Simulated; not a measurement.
# V_S(2) in SrAl₂S₄: formation energy and charge states

An S vacancy (V_S(2)) in SrAl₂S₄ (Cccm), in a supercell of 56 atoms. The energies are PBEsol results of an electronic-structure code. The number in brackets tells inequivalent sites apart, in the order of the run's input. Formation energies are given with chemical potentials of the pure elements. For S this is the S-rich limit, where the defect costs the most; other conditions shift all charge states alike. Each straight piece belongs to one charge state, whose charge is the slope; dots mark the transition levels.

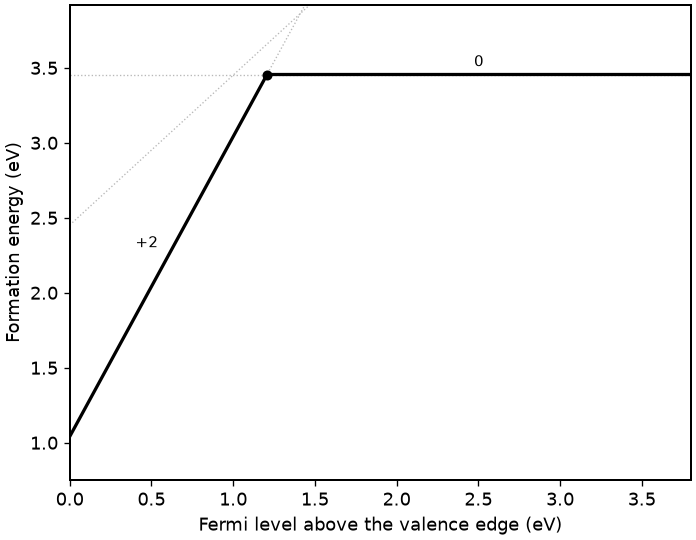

## Read from the plot

1. Which charge state is the lowest with the Fermi level 0.8 eV above the valence edge, and what does the defect cost there?
2. Where is the level ε(+2/0)?
3. Does it act as a donor or an acceptor when the Fermi level is in the middle of the gap?

## Answers

1. +2, at 2.64 eV.
2. 1.21 eV above the valence edge, which is 2.59 eV below the conduction edge.
3. Neither: it is neutral there.

Charge states from +2 to 0 were run. The corrections for finite cell size reach 0.41 eV. The gap of 3.80 eV is that of PBEsol, which is as a rule too small; with a hybrid functional levels can move by an eV or more too. The host's structure is taken as given; whether SrAl₂S₄ has it at room conditions isn't tested.

Unless a measurement is named, the values are calculated.

Measured cost of this study's runs, whether or not they are used above, all on 4 threads of Arm Neoverse V1, shared host:

| run | level | formula | atoms | charge | k-mesh | cutoff | runs | wall time |
| --- | --- | --- | --- | --- | --- | --- | --- | --- |
| relaxation of atoms | PBEsol | Sr8Al16S31 | 55 | 0 | 1×1×1 | 420 eV | 1 | 38 s |
| relaxation of atoms | PBEsol, spin-polarised | Sr8Al16S31 | 55 | +1 | 1×1×1 | 420 eV | 1 | 70 s |
| relaxation of atoms | PBEsol | Sr8Al16S31 | 55 | +2 | 1×1×1 | 420 eV | 1 | 70 s |
| relaxation of atoms | PBEsol | SrAl2S4 | 28 | 0 | 1×1×2 | 420 eV | 1 | 8 s |
| SCF, from a saved state | PBEsol | Sr8Al16S31 | 55 | 0 | 1×1×1 | 420 eV | 3 | 6.6 to 12 s each |
| SCF and fields at the nuclei, from a saved state | PBEsol, spin-polarised | Sr8Al16S31 | 55 | +1 | 1×1×1 | 420 eV | 1 | 17 s |
| SCF, from a saved state | PBEsol | Sr8Al16S31 | 55 | +2 | 1×1×1 | 420 eV | 1 | 6.7 s |
| SCF | PBEsol | SrAl2S4 | 28 | 0 | 1×1×2 | 420 eV | 1 | 6.2 s |
| SCF and bands | PBEsol | SrAl2S4 | 14 | 0 | 6×6×3 | 420 eV | 1 | 57 s |
| place-levels (post-processing) | PBEsol | Sr8Al16S31 | 55 | 0 | – | – | 1 | 0.33 s |

Each time is that of one step. Some steps read the files of earlier runs, which need not all be listed here.
